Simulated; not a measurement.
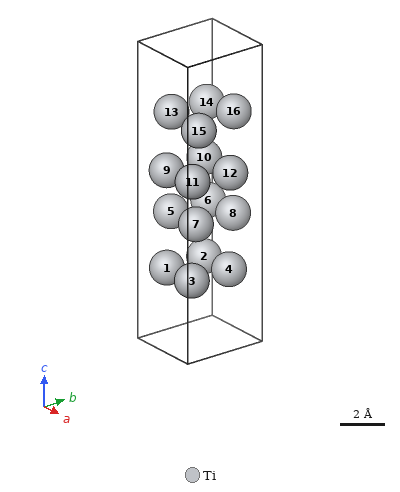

*The structure as given in the input (spheres-only view of the cell of the calculation, with the vacuum cut short, seen slightly off an axis; atoms are numbered from 1 in the order of the input). An atom can appear more than once, as a periodic image.*

**Single-point calculation, with input and output: Ti (part 1 of 2)**

- system: Ti (slab, 16 atoms in the cell)
- method: DFT PBE+D3(BJ), scalar-relativistic, plane waves, PAW, no spin polarisation

The structure derives from an entry of the Crystallography Open Database. It belongs to a series of runs on one base structure; here: the slab at its places in the relaxed adsorbed structure. Figures and captions count atoms from 1; the log counts them from 0 in places.

Output
```
Engine: dft, aarch64-unknown-linux-gnu
Pseudopotentials: kind: paw
Pseudopotential: Ti, paw, valence charge 12, recommended cutoff 420 eV (normal), Ti.paw
Functional definition: PBE
  parameter kappa = 0.804
  parameter beta = 0.06672455060314922
  exchange = pbe_x(kappa = kappa, mu = beta*pi^2/3)
  correlation = pbe_c(beta = beta)
Crystal: 16 atoms, lattice volume = 771.199 Å³
Basis set: ecut = 420 eV, 15125 PW (Γ), exchange–correlation on 80×80×360 points (8 copies of the dense FFT grid, shifted against one another)
Bands: 116, of which v1, the nominal top of the filled ones, is band 96 counted from 1 (95 counted from 0)
Symmetry: 1 space group operations
Space group: P1 (ITA 1), of the structure as read, at distance tolerance 9.2e-5 Å
k-points: 10 of 16 (time reversal used)
Non-local potential: Ti, projectors of the file, l = 0: 3, l = 1: 2, l = 2: 3, l = 3: 1
PAW form: soft (Blöchl's): semilocal exchange-correlation on the pseudo side does not see the compensation charge
PAW one-centre angular grid: Ti, 590 points (default); XC on 64 Gauss nodes
Initial density: superposition of atomic densities (neutral atoms: chi_scale 0, normalization atom), corrected by the library's trained network
Initial wavefunctions: pseudopotential atomic-orbital guess
Functional: x = pbe(κ = 0.804, μ = 0.2195149727645171), c = pbe(β = 0.06672455060314922)
SCF iter   1: F=—  HF=-39994.522894 eV  |F-HF|=—  |Δ(HF+E_count)|=         —  Δρ=6.57e-3  dr2=2.34e0  ethr=1.77e-3  p=0.019 e·Å  D=4.55e-3 V/Å  ΔV_dip=-0.12 eV  dr2_dipole=3.19e-1  V_vac-E_F(+/−)=4.11/4.23 eV  ⟨swp⟩=8.8  Hψ=5429  notcnv=0
efield: sawtooth ramp at fractional position 0.9117 (placed from the atoms, in the widest stretch of the axis that holds none; the zero of the levels goes with the place), width 0.0400; the density the first Hamiltonian is built on has a dipole p = 0.019 e·Å; the dipole correction subtracts the counter field D = 4.55e-3 V/Å, which shifts the + side's vacuum level by -0.12 eV against the − side's; the planar-averaged density in the ramp window peaks in size at 7.6e-6 e/Å³
preconditioner: auto → LDOS  [metal: Δε(μ)=0.010 eV  Ē_g=2.168 eV  σ=0.100 eV  W_gap=0.06  n_scr=108 (ndim 8)  ℏωp=10.7 eV  f_vac=0.579  D(μ)=29.18/eV (n_scr^D=256)  β→1.0]
SCF iter   2: F=—  HF=-39994.493275 eV  |F-HF|=—  |Δ(HF+E_count)|=   2.96e-2  Δρ=2.63e-3  dr2=1.82e-1  ethr=1.22e-3  p=0.018 e·Å  D=4.13e-3 V/Å  ΔV_dip=-0.11 eV  dr2_dipole=1.10e-2  V_vac-E_F(+/−)=4.36/4.47 eV  ⟨swp⟩=2.2  Hψ=1420  notcnv=0  defer=31
SCF iter   3: F=—  HF=-39994.489488 eV  |F-HF|=—  |Δ(HF+E_count)|=   3.79e-3  Δρ=6.76e-4  dr2=1.25e-2  ethr=9.50e-5  p=0.019 e·Å  D=4.39e-3 V/Å  ΔV_dip=-0.12 eV  dr2_dipole=8.10e-4  V_vac-E_F(+/−)=4.36/4.48 eV  ⟨swp⟩=2.0  Hψ=1439  notcnv=0  defer=41
SCF iter   4: F=—  HF=-39994.489773 eV  |F-HF|=—  |Δ(HF+E_count)|=   2.85e-4  Δρ=2.26e-4  dr2=5.75e-4  ethr=6.53e-6  p=0.020 e·Å  D=4.66e-3 V/Å  ΔV_dip=-0.12 eV  dr2_dipole=1.96e-6  V_vac-E_F(+/−)=4.38/4.50 eV  ⟨swp⟩=2.2  Hψ=1391  notcnv=0  defer=41
SCF iter   5: F=—  HF=-39994.489899 eV  |F-HF|=—  |Δ(HF+E_count)|=   1.26e-4  Δρ=1.11e-4  dr2=1.53e-4  ethr=2.99e-7  p=0.020 e·Å  D=4.79e-3 V/Å  ΔV_dip=-0.13 eV  dr2_dipole=3.92e-6  V_vac-E_F(+/−)=4.38/4.51 eV  ⟨swp⟩=3.1  Hψ=1530  notcnv=0  defer=41
SCF iter   6: F=—  HF=-39994.489920 eV  |F-HF|=—  |Δ(HF+E_count)|=   2.07e-5  Δρ=3.97e-5  dr2=1.79e-5  ethr=7.96e-8  p=0.021 e·Å  D=4.86e-3 V/Å  ΔV_dip=-0.13 eV  dr2_dipole=1.29e-7  V_vac-E_F(+/−)=4.38/4.51 eV  ⟨swp⟩=2.0  Hψ=1451  notcnv=0  defer=41
SCF iter   7: F=—  HF=-39994.489999 eV  |F-HF|=—  |Δ(HF+E_count)|=   7.92e-5  Δρ=1.55e-5  dr2=4.97e-6  ethr=9.30e-9  p=0.021 e·Å  D=4.91e-3 V/Å  ΔV_dip=-0.13 eV  dr2_dipole=6.87e-8  V_vac-E_F(+/−)=4.38/4.52 eV  ⟨swp⟩=2.1  Hψ=1489  notcnv=0  defer=6
SCF iter   8: F=—  HF=-39994.490000 eV  |F-HF|=—  |Δ(HF+E_count)|=   1.36e-6  Δρ=4.93e-6  dr2=3.27e-7  ethr=2.59e-9  p=0.021 e·Å  D=4.94e-3 V/Å  ΔV_dip=-0.13 eV  dr2_dipole=4.69e-9  V_vac-E_F(+/−)=4.38/4.52 eV  ⟨swp⟩=2.0  Hψ=1336  notcnv=0  defer=6
SCF iter   9: F=-39994.490001 eV  HF=-39994.490001 eV  |F-HF|=3.72e-8  |Δ(HF+E_count)|=   3.53e-7  Δρ=1.82e-6  dr2=4.78e-8  ethr=5.21e-11  p=0.021 e·Å  D=4.95e-3 V/Å  ΔV_dip=-0.13 eV  dr2_dipole=2.68e-10  V_vac-E_F(+/−)=4.38/4.52 eV  ⟨swp⟩=15.7  Hψ=4902  notcnv=0
SCF 1 converged in 9 iterations: F = -39994.490001 eV  dr2 = 4.78e-8
  greatest PAW one-centre occupation: 0.999 electrons in one spin orbital (limit 2), on the Ti atom at site 5 (counted from 0), in its partial waves of l = 0
SCF converged after 9 iterations
Free energy (F): -39994.490001 eV
Harris-Foulkes:  -39994.490001 eV  (|F-HF|=3.72e-8)
Internal energy: -39994.339996 eV  (E = F + TS)
E sigma→0 (E₀):  -39994.414999 eV
Entropy (-TS):   -0.150004 eV (-9.375 meV/atom)
Fermi energy:    2.068589 eV
Dipole field:    D = 0.004961 V/Å  (p = 0.021145 e·Å, saw-weighted, corrected)
Work function:   Φ+ = 4.3848 eV   Φ− = 4.5173 eV
Levels:          The Fermi level and band energies are counted from a zero that moves with the ramp; work functions are not
--- Per-component energies (eV) ---
  E_band       = -4674.112096
  E_kinetic    = 4359.913233
  E_local      = -237581.664498  (includes V_loc(G=0)·N_el)
  E_nonlocal   = 138.370423
  E_hartree    = 116546.838028
  E_xc         = -1553.604394
  E_vxc        = -1943.022544  (∫ρ·V_xc dr)
  E_paw        = -16765.762751  (= ΣΔE_a)
  E_vpaw       = -2741.512098  (= ΣTr[D̂ρ^β])
  E_aug_tail   = 0.001870  (compensation charges beyond the density's cutoff)
  E_efield     = 0.000052  (sawtooth field / dipole correction)
  E_vefield    = 0.068410  (∫n·V_field dr)
  E_ewald      = 94868.988996
  E_disp       = -7.420956  (pairwise vdW)
  E_smearing   = -0.150004  (= −TS)
  E_closure    = 0.000000  (closes the sum)
  Σ components = -39994.490001   (vs F -39994.490001, Δ=0.00e0)
--- Forces (eV/Å), atoms counted from 1 ---
  atom   1  Ti     0.01135599     0.01345112     0.45803191
  atom   2  Ti     0.00749235     0.00808811     0.47003677
  atom   3  Ti    -0.00584814    -0.00068319     0.50684324
  atom   4  Ti     0.01530642    -0.01433650     0.42683959
  atom   5  Ti    -0.04013163     0.07201442    -0.32445546
  atom   6  Ti     0.10229318    -0.02904999    -0.61066064
  atom   7  Ti     0.03355858    -0.03071399    -0.61602921
  atom   8  Ti    -0.17708661     0.07686085    -0.39578974
  atom   9  Ti     0.22080458     0.01675845     0.25491655
  atom  10  Ti    -0.13302480     0.00750865     0.48811742
  atom  11  Ti    -0.21673411     0.07868850     0.07550258
  atom  12  Ti    -0.04392976    -0.01383364     0.37112296
  atom  13  Ti    -0.14380287     0.12510058    -0.42374583
  atom  14  Ti     0.30674675     0.22175589    -0.40880472
  atom  15  Ti    -0.09020073    -0.43812607     0.32578030
  atom  16  Ti     0.15319419    -0.09347778    -0.59768544
  max |Σ_I F_I| component: 2.03e-5 eV/Å
--- Band table (eV; the first three rows and the last of 10) ---
  k-point 0: bands = ["-54.8080", "-54.7633", "-54.7273", "-54.6727", "-54.6672", "-54.6628", "-54.6542", "-54.5562", "-54.5099", "-54.4936", "-54.4554", "-54.4480", "-54.4375", "-54.4290", "-54.3995", "-54.3661", "-31.2885", "-31.2741", "-31.2622", "-31.2605", "-31.2579", "-31.2427", "-31.2363", "-31.2134", "-31.1926", "-31.1857", "-31.1788", "-31.1487", "-31.1147", "-31.1116", "-30.9723", "-30.9613", "-30.9401", "-30.9371", "-30.9254", "-30.8672", "-30.8526", "-30.8312", "-30.8193", "-30.8159", "-30.8124", "-30.7998", "-30.7818", "-30.7168", "-30.7062", "-30.6961", "-30.6827", "-30.6814", "-30.6726", "-30.6650", "-30.6497", "-30.6326", "-30.6252", "-30.6109", "-30.5984", "-30.5774", "-30.5517", "-30.5356", "-30.5139", "-30.4969", "-30.4911", "-30.4860", "-30.4309", "-30.4213", "-3.7505", "-2.7788", "-1.5937", "-0.8102", "-0.4741", "-0.4518", "-0.4447", "-0.3872", "-0.3439", "-0.3200", "-0.1068", "-0.0896", "-0.0844", "0.0429", "0.0550", "0.1059", "0.5604", "0.6172", "0.6472", "0.8986", "0.9885", "1.0511", "1.2735", "1.2852", "1.3402", "1.8506", "2.0205", "2.1078", "2.1184", "2.1921", "2.4164", "2.5421", "2.5825", "2.6014", "2.6688", "2.7562", "2.7949", "2.8088", "2.8231", "2.8684", "2.8885", "2.9202", "2.9568", "2.9677", "3.0007", "3.1505", "3.1812", "3.2029", "3.2419", "3.2736", "3.3429", "3.3600"]
  k-point 1: bands = ["-54.8016", "-54.7495", "-54.7298", "-54.6829", "-54.6695", "-54.6645", "-54.6563", "-54.5437", "-54.5078", "-54.4924", "-54.4616", "-54.4550", "-54.4381", "-54.4327", "-54.3993", "-54.3669", "-31.2671", "-31.2344", "-31.2185", "-31.2152", "-31.2052", "-31.1965", "-31.1891", "-31.1787", "-31.1638", "-31.1552", "-31.1458", "-31.1309", "-31.0993", "-31.0820", "-30.9655", "-30.9514", "-30.9396", "-30.9190", "-30.9061", "-30.9000", "-30.8749", "-30.8687", "-30.8570", "-30.8379", "-30.8183", "-30.7977", "-30.7930", "-30.7603", "-30.7306", "-30.7184", "-30.7128", "-30.7018", "-30.6831", "-30.6724", "-30.6613", "-30.6560", "-30.6335", "-30.6113", "-30.6029", "-30.5910", "-30.5736", "-30.5606", "-30.5479", "-30.5145", "-30.5067", "-30.5012", "-30.4701", "-30.4418", "-3.3098", "-2.3588", "-1.1921", "-0.8978", "-0.5188", "-0.4302", "-0.3033", "-0.2765", "-0.1468", "-0.1269", "-0.0724", "0.1068", "0.1253", "0.3045", "0.3791", "0.4187", "0.7433", "0.7869", "0.8062", "1.0724", "1.1248", "1.1744", "1.2897", "1.3297", "1.3808", "1.7284", "1.8800", "2.0570", "2.0966", "2.1205", "2.1561", "2.2617", "2.2820", "2.3022", "2.3927", "2.4425", "2.4984", "2.5389", "2.6081", "2.7032", "2.7490", "2.8306", "2.8579", "2.8937", "2.9456", "2.9880", "3.0148", "3.0469", "3.0628", "3.1187", "3.1488", "3.1800"]
```

The PBE+D3(BJ) single point behind this (16 atoms in its input) needed 24 s of wall time on 4 threads of Arm Neoverse V1, with a peak memory of 2 GiB. Command: `dft run input.yaml --threads 4 --pin off --max-ram 10240MiB --backend cpu --events-out ev --progress --plain --runs-dir out`. The host was shared, so the time is rough. The program was a development build.
